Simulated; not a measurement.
# MgTe (P6_3mc): how ε∞ follows the gap

The empty bands of MgTe (P6_3mc) are shifted up rigidly by Δ, and ε∞ along x is computed for each shift. x, y and z are the Cartesian axes of the input cell.

Symmetry: P6_3mc, No. 186, hexagonal system. The conventional cell has a = 4.520 Å, b = 4.520 Å, c = 7.330 Å, α = 90.00°, β = 90.00°, γ = 120.00°. Te on site b is surrounded by 4 Mg at 2.74 to 2.82 Å. Around Mg on site b lie 4 Te at 2.74 to 2.82 Å.

Method: LDA, independent particles, k-mesh 6×6×3 with interpolation inside its cells, Gaussian parameter 0.1 eV.

Launch of the response step: `dft run input.yaml --threads 4 --pin off --max-ram 8192MiB --backend cpu --events-out ev --progress --plain --runs-dir out`. The series took 6.9 min in all, on 4 threads of Intel(R) Xeon(R) Processor @ 2.50GHz (Skylake/Cascade Lake) (shared host).

| Δ (eV) | ε∞ along x |
| --- | --- |
| 0.00 | 6.299 |
| 0.40 | 5.914 |
| 0.80 | ? |
| 1.20 | 5.298 |
| 1.60 | 5.048 |
| 2.00 | 4.826 |

With one effective transition at E₀ and fixed dipole strength, ε∞ − 1 = A/(E₀ + Δ), so 1/(ε∞ − 1) is linear in Δ.

Working, on the rows shown:

| x = Δ (eV) | y = 1/(ε∞ − 1) |
| --- | --- |
| 0 | 0.188715 |
| 0.4 | 0.2035 |
| 1.2 | 0.232666 |
| 1.6 | 0.247036 |
| 2 | 0.26137 |

Means: x̄ = 1.04, ȳ = 0.22666. Σ(x − x̄)(y − ȳ) = 0.09998, Σ(x − x̄)² = 2.752. Slope = 0.09998 / 2.752 = 0.03633; intercept = ȳ − slope · x̄ = 0.18888. Turned back into ε∞ along x, the line misses the rows shown by at most 0.0045.

Task: What does the fit predict for the withheld row, and how well does it do?

Result: At x = 0.8 the line gives y = 0.21794, that is 5.588. The run gave 5.584, so the interpolation is off by 0.0045, 0.3 % of the range in the table.

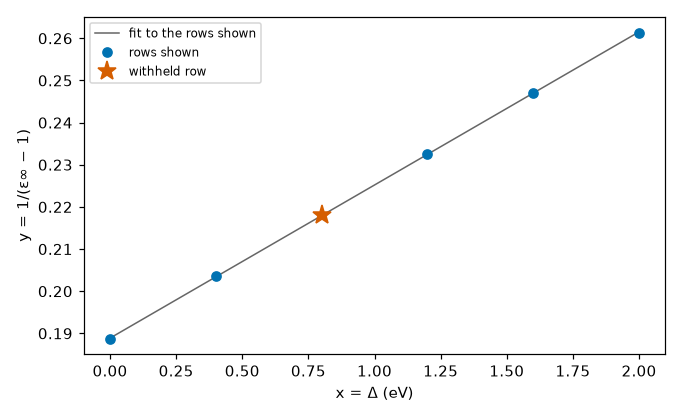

Refitted with all rows, the slope is 0.03631 and the intercept 0.18893. These give E₀ = intercept/slope = 5.2 eV, far above the least direct gap of 2.32 eV: most of the screening comes from transitions well over the edge. Over the first step ε∞ falls by 15 % per eV. Excitons are left out and so are local fields; LDA gaps are as a rule too small. Spin-orbit coupling is left out.
